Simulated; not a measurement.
# Valence spectra of GeS₂ from ultraviolet to X-rays

GeS₂ (space group P4₂/nmc, No. 137), a = 3.487 Å and c = 11.380 Å. Calculated with the LDA functional (a plane-wave cutoff of 420 eV and 8 × 8 × 4 k-points); the density of states was taken on 12 × 12 × 4 k-points. Each shell's density of states is weighted with its atomic cross section and broadened (Gaussian of 0.2 eV, Lorentzian of 0.1 eV growing by 0.05 eV per eV of depth).

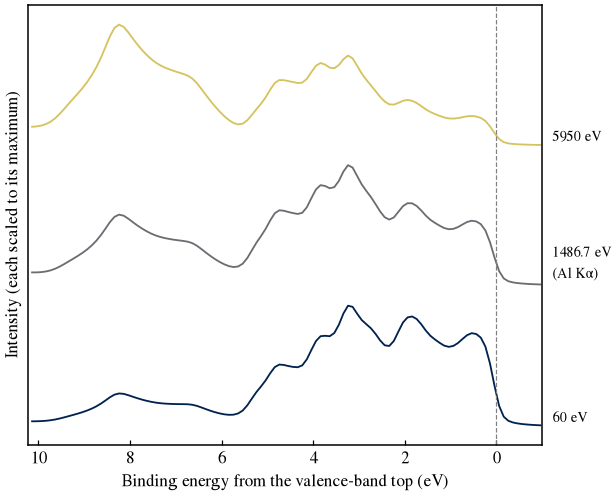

Shares of the plotted intensity:

| photon energy | S 3p (%) | Ge 4s (%) | S 3s (%) | Ge 4p (%) |
| --- | --- | --- | --- | --- |
| 60 eV | 85 | 3 | 9 | 2 |
| 1486.7 eV (Al Kα) | 51 | 13 | 19 | 13 |
| 5950 eV | 22 | 33 | 30 | 14 |

The strongest peak in the plot lies at 3.2 eV for 60 eV photons and at 8.2 eV for 5950 eV photons. Ge 4s gives 3 % of the plotted intensity at 60 eV and 33 % at 5950 eV. Other strong lines lie outside the plot: S 3s at 12.4 eV and Ge 3d at 25.2 eV. Measured levels of such inner shells lie deeper.

Measured spectra hold satellites and a background too, and their peaks are shifted by self-energy effects. The run says nothing on whether this crystal structure is the stable one.

Run time: 7.3 s on 4 threads of Intel Xeon Platinum 8375C at 2.90GHz (Ice Lake), shared host (SCF, fields at the nuclei and DOS, LDA, GeS2, 6 atoms, k-mesh 8×8×4, cutoff 420 eV, dense mesh 12×12×4).
